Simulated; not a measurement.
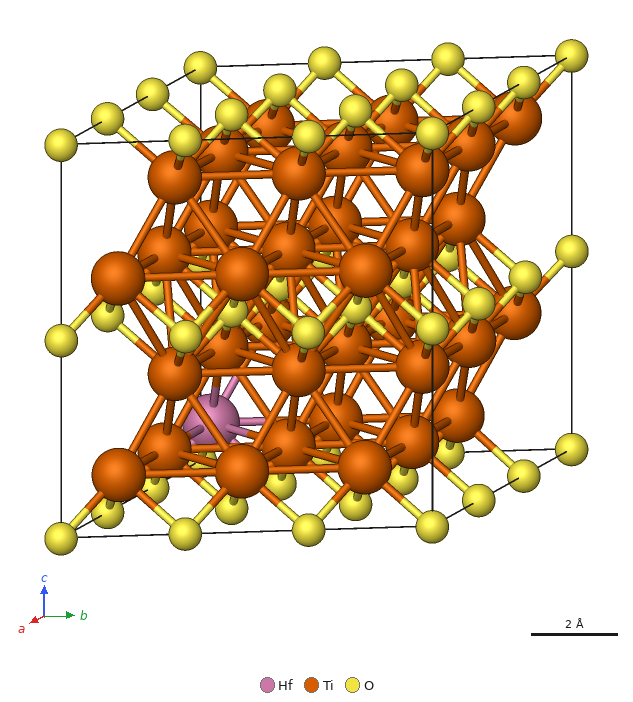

Fig. 1: The structure (ball-and-stick view of the cell of the calculation, seen slightly off an axis). An atom can appear more than once, as a periodic image. Near neighbours in the periodic cell (some may lie outside the picture): Hf has 3 O at 2.18 Å and 12 Ti at 2.79 to 3.07 Å; Ti has 3 O at 2.07 to 2.11 Å and 12 Ti at 2.75 to 3.06 Å; Ti has 1 Hf at 2.79 to 3.07 Å, 3 O at 2.08 to 2.13 Å and 11 Ti at 2.75 to 3.06 Å; O has 1 Hf at 2.18 Å and 5 Ti at 2.07 to 2.13 Å; O has 6 Ti at 2.08 to 2.11 Å.

## HfTi₃₅O₁₈: single-point calculation (part 1 of 3)

- system: HfTi₃₅O₁₈ (defect cell, 54 atoms in the cell)
- method: DFT PBE, scalar-relativistic, plane waves, PAW, spin-polarised

The structure derives from an entry of the Crystallography Open Database.

The input:
```yaml
crystal:
  lattice:
    - [8.7582, 0.0, 0.0]
    - [-4.3791, 7.584824, 0.0]
    - [0.0, 0.0, 9.426]
  atoms:
    - { symbol: Hf, position: [0.2228550536, 0.1115048411, 0.1369070527], spin: 0.2 }
    - { symbol: Ti, position: [0.2228667924, 0.1115129086, 0.6340196837] }
    - { symbol: Ti, position: [0.22164346, 0.4469065785, 0.1343678696] }
    - { symbol: Ti, position: [0.2230753929, 0.4451631667, 0.6340764518] }
    - { symbol: Ti, position: [0.2216141067, 0.7749183101, 0.1343408177] }
    - { symbol: Ti, position: [0.2230337008, 0.7780342627, 0.6340476393] }
    - { symbol: Ti, position: [0.5593464775, 0.1126601088, 0.1343380745] }
    - { symbol: Ti, position: [0.5563200175, 0.1113041725, 0.6340479868] }
    - { symbol: Ti, position: [0.5594180058, 0.4468582944, 0.134377185] }
    - { symbol: Ti, position: [0.5563195691, 0.4451412455, 0.6340236163] }
    - { symbol: Ti, position: [0.5561603508, 0.7781778222, 0.1336571823] }
    - { symbol: Ti, position: [0.5562163792, 0.7781647711, 0.6328405442] }
    - { symbol: Ti, position: [0.8875017611, 0.1127361033, 0.1343255163] }
    - { symbol: Ti, position: [0.8892538446, 0.1113369538, 0.6340518304] }
    - { symbol: Ti, position: [0.8895098834, 0.4448211034, 0.1343297209] }
    - { symbol: Ti, position: [0.8895242441, 0.4448495315, 0.6351480177] }
    - { symbol: Ti, position: [0.8875077749, 0.7749293336, 0.1343406208] }
    - { symbol: Ti, position: [0.8892005209, 0.7780511615, 0.634015901] }
    - { symbol: Ti, position: [0.1101545022, 0.2242930875, 0.3702137192] }
    - { symbol: Ti, position: [0.1113260051, 0.2230467075, 0.8647898861] }
    - { symbol: Ti, position: [0.1115480506, 0.5559003128, 0.3666235799] }
    - { symbol: Ti, position: [0.1118330523, 0.5560116287, 0.8660662404] }
    - { symbol: Ti, position: [0.1101993233, 0.8861392249, 0.370237546] }
    - { symbol: Ti, position: [0.1113443232, 0.8885410911, 0.8647496488] }
    - { symbol: Ti, position: [0.4483697887, 0.2243080542, 0.3702494314] }
    - { symbol: Ti, position: [0.4458882099, 0.223102261, 0.8647452555] }
    - { symbol: Ti, position: [0.4445943191, 0.5549357001, 0.3651563494] }
    - { symbol: Ti, position: [0.4458211253, 0.5574741298, 0.8642547785] }
    - { symbol: Ti, position: [0.444578085, 0.8898791871, 0.3651556682] }
    - { symbol: Ti, position: [0.4458404372, 0.8886045768, 0.8642029437] }
    - { symbol: Ti, position: [0.7785571165, 0.2228980233, 0.3665854106] }
    - { symbol: Ti, position: [0.7784162528, 0.222603586, 0.8660418689] }
    - { symbol: Ti, position: [0.7786052568, 0.5559320092, 0.3666193323] }
    - { symbol: Ti, position: [0.7783976123, 0.5560493672, 0.8660293312] }
    - { symbol: Ti, position: [0.779541007, 0.8898859586, 0.365115689] }
    - { symbol: Ti, position: [0.7769743876, 0.8886242746, 0.8642664191] }
    - { symbol: O, position: [-0.005871458, -0.0028439546, -0.0032451993], spin: 0.2 }
    - { symbol: O, position: [0.000181669, 0.0002160438, 0.5011533283] }
    - { symbol: O, position: [0.0004054845, 0.3339841894, -0.0001952078] }
    - { symbol: O, position: [-0.0001859096, 0.3345929525, 0.5013679839] }
    - { symbol: O, position: [0.0003753916, 0.6665864255, -0.0002106557] }
    - { symbol: O, position: [-0.0001690073, 0.6654248057, 0.5013467022] }
    - { symbol: O, position: [0.3372193244, -0.0028295003, -0.0033175782], spin: 0.2 }
    - { symbol: O, position: [0.3342245516, 0.0001730712, 0.5011871481] }
    - { symbol: O, position: [0.3372940027, 0.3403139568, -0.0032246299], spin: 0.2 }
    - { symbol: O, position: [0.3342120412, 0.334244228, 0.5011668551] }
    - { symbol: O, position: [0.3348900995, 0.6675540755, -0.0006717302] }
    - { symbol: O, position: [0.3343789532, 0.6672708909, 0.4994930225] }
    - { symbol: O, position: [0.6668224203, -0.0004883963, -0.0006751253] }
    - { symbol: O, position: [0.6671394373, 3.19913e-05, 0.4994783611] }
    - { symbol: O, position: [0.6677659095, 0.3339815519, -0.0002245564] }
    - { symbol: O, position: [0.6690033645, 0.3345818541, 0.5013651828] }
    - { symbol: O, position: [0.6668479892, 0.6675243702, -0.0006605563] }
    - { symbol: O, position: [0.6671325176, 0.6673131661, 0.4994737361] }
magnetization:
  spin_polarized: true
basis:
  ecutwfc: 420
  fft_grid_basis: typed
kpoints:
  mp_grid: { grid: [3, 3, 1] }
hamiltonian:
  xc: pbe
  pseudopotentials: { kind: paw }
scf:
  occupations: { method: gaussian, width: 0.05 }
output:
  forces: true
  stress: false
  eigenvalues: true
  bader: true
  write_density: true
  volumetric_format: npy
  populations: true
```

Machine: 8 threads of Intel Xeon (Granite Rapids), 32 GiB of memory available, shared host.

Command:
```bash
dft run input.yaml --threads 8 --pin off --max-ram 16384MiB --backend cpu --events-out ev --progress --plain --runs-dir out
```

Output:
```
Engine: dft, x86_64-unknown-linux-gnu
Pseudopotentials: kind: paw
Pseudopotential: Hf, paw, valence charge 26, recommended cutoff 420 eV (normal), Hf.paw
Pseudopotential: Ti, paw, valence charge 12, recommended cutoff 420 eV (normal), Ti.paw
Pseudopotential: O, paw, valence charge 6, recommended cutoff 420 eV (normal), O.paw
Functional definition: PBE
  parameter kappa = 0.804
  parameter beta = 0.06672455060314922
  exchange = pbe_x(kappa = kappa, mu = beta*pi^2/3)
  correlation = pbe_c(beta = beta)
Crystal: 54 atoms, lattice volume = 626.164 Å³
Basis set: ecut = 420 eV, 12253 PW (Γ), exchange–correlation on 120×120×128 points (8 copies of the dense FFT grid, shifted against one another)
Bands: 333, of which v1, the nominal top of the filled ones, is band 277 counted from 1 (276 counted from 0)
Symmetry: 1 space group operations
Space group: P1 (ITA 1), of the structure as read, at distance tolerance 8.6e-5 Å
Magnetic group: BNS 1.1 (UNI 1), of the structure as read, at distance tolerance 8.6e-5 Å
k-points: 5 of 9 (time reversal used)
Non-local potential: Hf, projectors of the file, l = 0: 3, l = 1: 2, l = 2: 2, l = 3: 3
Non-local potential: Ti, projectors of the file, l = 0: 3, l = 1: 2, l = 2: 3, l = 3: 1
Non-local potential: O, projectors of the file, l = 0: 2, l = 1: 2, l = 2: 1
PAW form: soft (Blöchl's): semilocal exchange-correlation on the pseudo side does not see the compensation charge
PAW one-centre angular grid: Hf, 590 points (default); XC on 64 Gauss nodes
PAW one-centre angular grid: Ti, 590 points (default); XC on 64 Gauss nodes
PAW one-centre angular grid: O, 110 points (default); XC on 64 Gauss nodes
Initial density: superposition of atomic densities (chi_scale 0.1, normalization cell, long waves kept (reshape's long-wave potential 0.30 eV rms))
Starting moments: Σ|m| = 0.8 μB on 4 of 54 sites
Initial wavefunctions: pseudopotential atomic-orbital guess
Functional: x = pbe(κ = 0.804, μ = 0.2195149727645171), c = pbe(β = 0.06672455060314922)
SCF iter   1: F=—  HF=-113551.125367 eV  |F-HF|=—  |Δ(HF+E_count)|=         —  Δρ=9.05e-2 (↑9.05e-2 ↓8.85e-2)  dr2=4.21e2  dr2_m=7.31e-2  M=0.024 μB ∫|m|=0.176 μB  β_m=0.30  ethr=3.10e-3  ⟨swp⟩=5.0  Hψ=11098  notcnv=0  defer=11
Mixer restart at iter 1: flushing history
preconditioner: auto → Resta (q_TF=auto, 2.673 Å⁻¹)  ε∞=12.1  [insulator: Δε(μ)=0.097 eV  Ē_g=7.265 eV  σ=0.050 eV  W_gap=0.79  n_scr=212 (ndim 8)  ℏωp=24.2 eV  f_vac=0.000  D(μ)=11.95/eV (n_scr^D=70)  ε∞_Penn≈12.1]
spin=Collinear: Resta preconditioning applied to the charge; magnetization (m = ρ↑ − ρ↓) channel mixes plain (no charge-response kernel on spin).
SCF iter   2: F=—  HF=-113496.939532 eV  |F-HF|=—  |Δ(HF+E_count)|=    5.42e1  Δρ=3.32e-2 (↑3.32e-2 ↓3.17e-2)  dr2=1.04e2  dr2_m=4.64e-2  M=0.022 μB ∫|m|=0.113 μB  β_m=0.37  ethr=3.10e-3  ⟨swp⟩=3.8  Hψ=6303  notcnv=0  defer=464
SCF iter   3: F=—  HF=-113480.467860 eV  |F-HF|=—  |Δ(HF+E_count)|=    1.65e1  Δρ=1.93e-2 (↑1.89e-2 ↓1.93e-2)  dr2=3.62e1  dr2_m=1.53e-2  M=0.010 μB ∫|m|=0.072 μB  β_m=0.52  ethr=3.10e-3  ⟨swp⟩=3.2  Hψ=5296  notcnv=0  defer=500
SCF iter   4: F=—  HF=-113475.873358 eV  |F-HF|=—  |Δ(HF+E_count)|=    4.59e0  Δρ=1.44e-2 (↑1.43e-2 ↓1.44e-2)  dr2=1.67e1  dr2_m=2.89e-4  M=-0.001 μB ∫|m|=0.026 μB  β_m=0.48  ethr=3.10e-3  ⟨swp⟩=3.4  Hψ=5320  notcnv=0  defer=482
SCF iter   5: F=—  HF=-113474.844739 eV  |F-HF|=—  |Δ(HF+E_count)|=    1.03e0  Δρ=7.03e-3 (↑7.03e-3 ↓7.00e-3)  dr2=3.33e0  dr2_m=5.49e-5  M=-0.003 μB ∫|m|=0.014 μB  β_m=0.50  ethr=3.01e-3  ⟨swp⟩=2.8  Hψ=4265  notcnv=0  defer=482
SCF iter   6: F=—  HF=-113474.693913 eV  |F-HF|=—  |Δ(HF+E_count)|=   1.51e-1  Δρ=3.66e-3 (↑3.66e-3 ↓3.64e-3)  dr2=7.25e-1  dr2_m=2.51e-5  M=-0.002 μB ∫|m|=0.008 μB  β_m=0.49  ethr=6.01e-4  ⟨swp⟩=2.4  Hψ=3869  notcnv=0  defer=482
SCF iter   7: F=—  HF=-113474.626242 eV  |F-HF|=—  |Δ(HF+E_count)|=   6.77e-2  Δρ=1.56e-3 (↑1.56e-3 ↓1.56e-3)  dr2=9.20e-2  dr2_m=1.54e-5  M=-0.002 μB ∫|m|=0.005 μB  β_m=0.51  ethr=1.31e-4  ⟨swp⟩=2.0  Hψ=3934  notcnv=0  defer=482
SCF iter   8: F=—  HF=-113474.620715 eV  |F-HF|=—  |Δ(HF+E_count)|=   5.53e-3  Δρ=8.32e-4 (↑8.31e-4 ↓8.32e-4)  dr2=3.24e-2  dr2_m=4.57e-6  M=-0.001 μB ∫|m|=0.003 μB  β_m=0.51  ethr=1.66e-5  ⟨swp⟩=2.0  Hψ=6178  notcnv=0  defer=482
SCF iter   9: F=—  HF=-113474.622601 eV  |F-HF|=—  |Δ(HF+E_count)|=   1.89e-3  Δρ=3.98e-4 (↑3.94e-4 ↓3.98e-4)  dr2=6.60e-3  dr2_m=1.52e-6  M=-0.000 μB ∫|m|=0.002 μB  β_m=0.59  ethr=5.85e-6  ⟨swp⟩=2.0  Hψ=6102  notcnv=0  defer=482
SCF iter  10: F=—  HF=-113474.624995 eV  |F-HF|=—  |Δ(HF+E_count)|=   2.39e-3  Δρ=2.09e-4 (↑2.09e-4 ↓2.09e-4)  dr2=1.73e-3  dr2_m=1.97e-7  M=-0.000 μB ∫|m|=0.001 μB  β_m=0.60  ethr=1.19e-6  ⟨swp⟩=2.0  Hψ=6102  notcnv=0  defer=482
SCF iter  11: F=—  HF=-113474.625030 eV  |F-HF|=—  |Δ(HF+E_count)|=   3.48e-5  Δρ=1.70e-4 (↑1.70e-4 ↓1.70e-4)  dr2=1.43e-3  dr2_m=1.32e-8  M=-0.000 μB ∫|m|=0.001 μB  β_m=0.48  ethr=3.13e-7  ⟨swp⟩=2.0  Hψ=6102  notcnv=0  defer=482
SCF iter  12: F=—  HF=-113474.624933 eV  |F-HF|=—  |Δ(HF+E_count)|=   9.68e-5  Δρ=4.21e-5 (↑4.21e-5 ↓4.21e-5)  dr2=7.61e-5  dr2_m=3.23e-9  M=-0.000 μB ∫|m|=0.000 μB  β_m=0.52  ethr=2.58e-7  ⟨swp⟩=2.0  Hψ=3780  notcnv=0  defer=482
SCF iter  13: F=—  HF=-113474.625256 eV  |F-HF|=—  |Δ(HF+E_count)|=   3.23e-4  Δρ=2.03e-5 (↑2.03e-5 ↓2.02e-5)  dr2=1.70e-5  dr2_m=1.73e-9  M=-0.000 μB ∫|m|=0.000 μB  β_m=0.64  ethr=1.37e-8  ⟨swp⟩=2.1  Hψ=6102  notcnv=0  defer=482
SCF iter  14: F=—  HF=-113474.625270 eV  |F-HF|=—  |Δ(HF+E_count)|=   1.46e-5  Δρ=1.64e-5 (↑1.64e-5 ↓1.64e-5)  dr2=1.59e-5  dr2_m=4.96e-10  M=-0.000 μB ∫|m|=0.000 μB  β_m=0.57  ethr=3.07e-9  ⟨swp⟩=2.0  Hψ=6102  notcnv=0  defer=482
SCF iter  15: F=—  HF=-113474.625270 eV  |F-HF|=—  |Δ(HF+E_count)|=   7.11e-7  Δρ=6.62e-6 (↑6.59e-6 ↓6.62e-6)  dr2=2.10e-6  dr2_m=2.12e-10  M=-0.000 μB ∫|m|=0.000 μB  β_m=0.51  ethr=2.87e-9  ⟨swp⟩=2.0  Hψ=6102  notcnv=0  defer=482
SCF iter  16: F=—  HF=-113474.625270 eV  |F-HF|=—  |Δ(HF+E_count)|=   1.04e-7  Δρ=3.29e-6 (↑3.28e-6 ↓3.29e-6)  dr2=5.34e-7  dr2_m=1.06e-10  M=0.000 μB ∫|m|=0.000 μB  β_m=0.56  ethr=3.79e-10  ⟨swp⟩=2.0  Hψ=6100  notcnv=0  defer=482
SCF iter  17: F=—  HF=-113474.625270 eV  |F-HF|=—  |Δ(HF+E_count)|=   1.59e-7  Δρ=2.44e-6 (↑2.44e-6 ↓2.43e-6)  dr2=3.45e-7  dr2_m=4.60e-11  M=0.000 μB ∫|m|=0.000 μB  β_m=0.53  ethr=9.64e-11  ⟨swp⟩=2.0  Hψ=6102  notcnv=0  defer=482
SCF iter  18: F=—  HF=-113474.625270 eV  |F-HF|=—  |Δ(HF+E_count)|=   1.56e-8  Δρ=1.28e-6 (↑1.27e-6 ↓1.28e-6)  dr2=6.00e-8  dr2_m=2.00e-11  M=0.000 μB ∫|m|=0.000 μB  β_m=0.49  ethr=6.22e-11  ⟨swp⟩=2.0  Hψ=6074  notcnv=0  defer=482
SCF iter  19: F=-113474.625270 eV  HF=-113474.625270 eV  |F-HF|=8.86e-9  |Δ(HF+E_count)|=   1.11e-9  Δρ=5.93e-7 (↑5.93e-7 ↓5.81e-7)  dr2=1.21e-8  dr2_m=8.82e-12  M=0.000 μB ∫|m|=0.000 μB  ethr=1.08e-11  ⟨swp⟩=13.6  Hψ=20484  notcnv=0
SCF 1 converged in 19 iterations: F = -113474.625270 eV  dr2 = 1.21e-8
  greatest PAW one-centre occupation: 0.999 electrons in one spin orbital (limit 2), on the Ti atom at site 27 (counted from 0), in its partial waves of l = 0
```

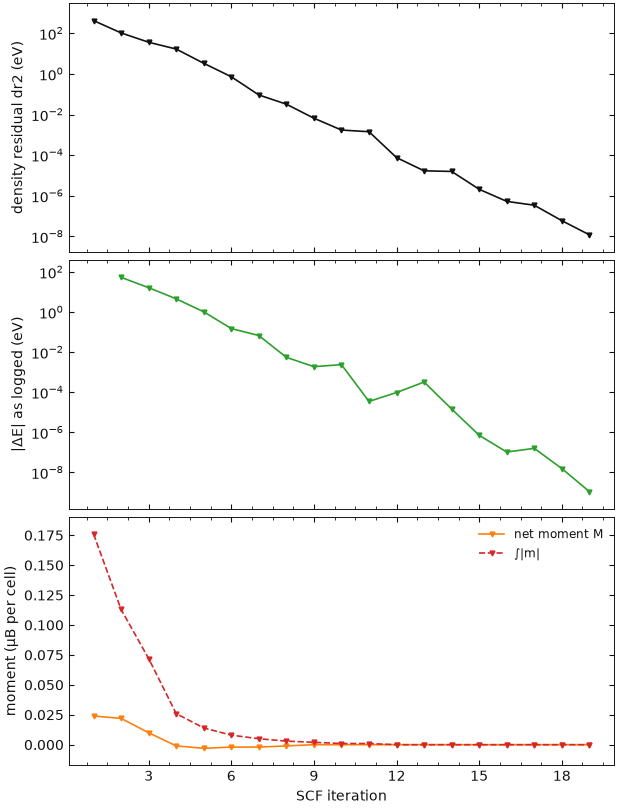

Fig. 2: Convergence of the self-consistent field: density residual dr2, size of the energy change and magnetic moment against the SCF iteration. The residual falls at every step. The net moment stays at 0.0 μB per cell, and ∫|m| falls to zero.

```
WARN: the starting moments were not kept: the SCF closed with an absolute magnetisation of 2.7e-5 μB, where they sum to 0.8 μB in size (4 sites). That is at most 0.1 of that sum. Measured as dr2_m measures the in/out step, that magnetisation stands 9.7e-12 eV from none, at or under the dr2_threshold of 1.0e-7 eV: it is no larger than a step whose dr2_m would equal this threshold. The system may hold no moment; this SCF shows only that its start led to no more than that. To try another start: raise the starting moments (crystal.atoms[].spin, magnetization.per_species, magnetization.initial_magnetization, or on a non-collinear deck that types none of these the spinor_matrix: blocks that start its atoms; where the total moment is fixed, keep their sum and leave initial_magnetization as it is; typed ones take the place of any that the run laid by itself, positive ones on a crystal's lanthanoids without a Hubbard term where scf.initial_density.shell_occupations: [] is typed) or, if the notice of its spin-set hold's release reads "site moments contracting" or "site moments show no strong build", lengthen the hold (scf.mixing.spin_hold: { on: { confirm: 4 } }). Each may lead to a state that holds a moment. A second SCF, from the converged charge density, with the starting moments and any scf.initial_density.shell_occupations laid on it anew, would have followed, and was not run: the deck does not ask for one (magnetization.retry_lost_moments is false, the default). To let it run, set magnetization.retry_lost_moments: true and run the deck again, where that key's refused combinations let it; where memory then withholds it, that run's warning says so.
SCF converged after 19 iterations
Magnetization: 0.0000 μB (277.0000 up, 277.0000 down)
Absolute magnetization: 0.0000 μB (∫|ρ↑−ρ↓|, with the PAW one-centre terms)
Spin contamination: 0.0000 ħ² per cell (⟨S²⟩ above its minimum at these occupations)
Per-site moments (μB) at R_I (Å): [(1.7531110278220592e-7, 0.8994907512124583), (7.711555968512576e-7, 0.8673136209253879), (-2.832145625150741e-7, 0.8674014666941958), (4.1123132877177276e-7, 0.8658796423810794), (-2.6983612529544574e-7, 0.8673211385921722), (3.71924800017641e-7, 0.8659747010111234), (-2.909580212688936e-7, 0.8672781664133519), (3.917146809471254e-7, 0.8658665989929132), (-2.2621120410183616e-7, 0.8674424871207796), (4.5014095729087536e-7, 0.8658875598804193), (4.603842195307191e-7, 0.8672217531653746), (2.0313720398571037e-7, 0.8662201923836098), (-2.572678150394109e-7, 0.8673874060006245), (4.116419528277298e-7, 0.865836674637797), (3.3279344001847335e-7, 0.8688353946265908), (-2.2598215147597284e-7, 0.8640713480139149), (-2.592262463509941e-7, 0.8673417171614101), (3.8024566215436267e-7, 0.8660449692768739), (-6.940634186545432e-7, 0.8582578009740526), (-8.379058977435931e-7, 0.8702967812933257), (6.736351788691414e-7, 0.8677341652713354), (3.442450579303328e-7, 0.867714623972455), (-6.942254725879366e-7, 0.8583402303295468), (-7.866500128510076e-7, 0.8705961623474489), (-6.604759718574203e-7, 0.8581519781948762), (-8.084730997989437e-7, 0.8703818026959272), (1.9212043328946873e-7, 0.8697369671062054), (-4.819253512248497e-7, 0.8527242628439804), (2.0075189784816894e-7, 0.869677119446697), (-4.602711011565794e-7, 0.8526946195513654), (6.551380729151456e-7, 0.8678768962487726), (3.0767327695640796e-7, 0.8676988040673754), (6.885295611355889e-7, 0.8677571571558303), (3.2316715996736707e-7, 0.8676637551823126), (1.5665222481706877e-7, 0.8696749015941617), (-4.93675381330168e-7, 0.8526335634258214), (-4.151593364871775e-8, 0.8526335634258214), (1.4740855559173845e-8, 0.865836674637797), (4.567817198279952e-9, 0.867654907841221), (-1.4681880607988524e-8, 0.8582578009740526), (7.922662530611904e-9, 0.8676321685981983), (-1.4694664806907765e-8, 0.8583402303295468), (-4.067056585169839e-8, 0.8526946195513654), (1.95216817293732e-8, 0.8658665989929132), (-3.6581490747587586e-8, 0.8527242628439804), (1.7091891243399798e-8, 0.8658796423810794), (-1.1749584464814085e-10, 0.8672217531653746), (-4.8307328641325096e-8, 0.8663499535052632), (-5.501733406352478e-10, 0.8672781664133519), (-5.020224668242874e-8, 0.8664587649863525), (9.117959237647606e-9, 0.8677281597643055), (-1.2465971627553272e-8, 0.8581519781948762), (1.5075898907356908e-9, 0.8673417171614101), (-4.8567715355702216e-8, 0.8662201923836098)]
Free energy (F): -113474.625270 eV
Harris-Foulkes:  -113474.625270 eV  (|F-HF|=8.86e-9)
Internal energy: -113474.596657 eV  (E = F + TS)
E sigma→0 (E₀):  -113474.610963 eV
Entropy (-TS):   -0.028613 eV (-0.530 meV/atom)
Fermi energy:    16.313282 eV
--- Per-component energies (eV) ---
  E_band       = -4013.188344
  E_kinetic    = 13254.584056
  E_local      = -35601.687947  (includes V_loc(G=0)·N_el)
  E_nonlocal   = -113.292193
  E_hartree    = 14983.175410
  E_xc         = -5097.637311
  E_vxc        = -6310.093524  (∫ρ·V_xc dr)
  E_paw        = -46447.139343  (= ΣΔE_a)
  E_vpaw       = -5209.096277  (= ΣTr[D̂ρ^β])
  E_aug_tail   = 0.047315  (compensation charges beyond the density's cutoff)
  E_ewald      = -54452.646643
  E_smearing   = -0.028613  (= −TS)
  E_closure    = 0.000000  (closes the sum)
  Σ components = -113474.625270   (vs F -113474.625270, Δ=0.00e0)
```

The run behind this (54 atoms in its input) took 2 min on 8 threads of Intel Xeon 6975P-C (Granite Rapids). The machine was shared, so the time is rough. The program was a development build.
